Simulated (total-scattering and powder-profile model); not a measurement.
# Lines and peaks in the powder pattern of ZnF₂

ZnF₂ in the tetragonal space group P4₂/mnm, with a = 4.705 Å and c = 3.134 Å. The scan is simulated, not measured: kinematic lines for neutrons of 1.494 Å (nuclear scattering alone), an instrument's peak width, crystallites of 60 nm, a background and counting noise; each point is the mean of two steps.

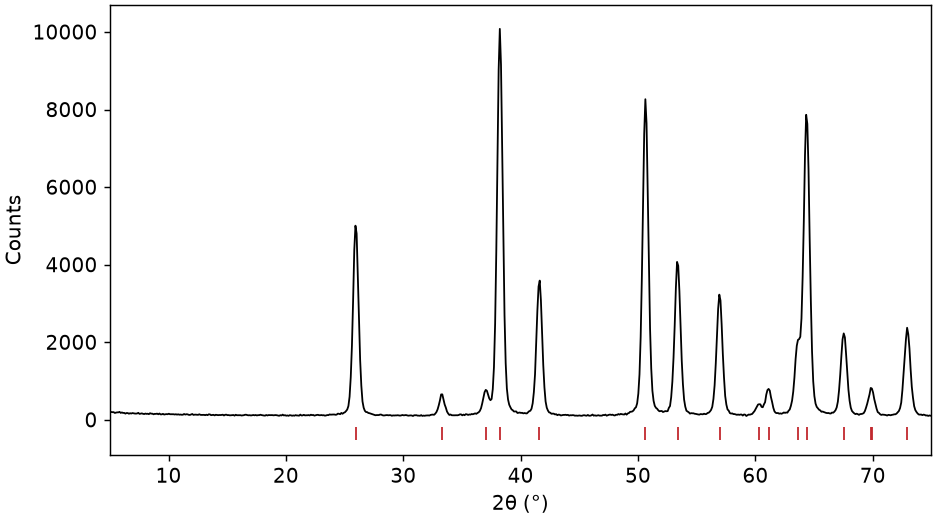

The ticks mark the lines that reach 0.4 % of the strongest. Of the 15 that reach 3 % of the strongest, 13 form maxima of their own and two merge with neighbours. The highest peak, at 38.23°, is (111) with d = 2.281 Å.
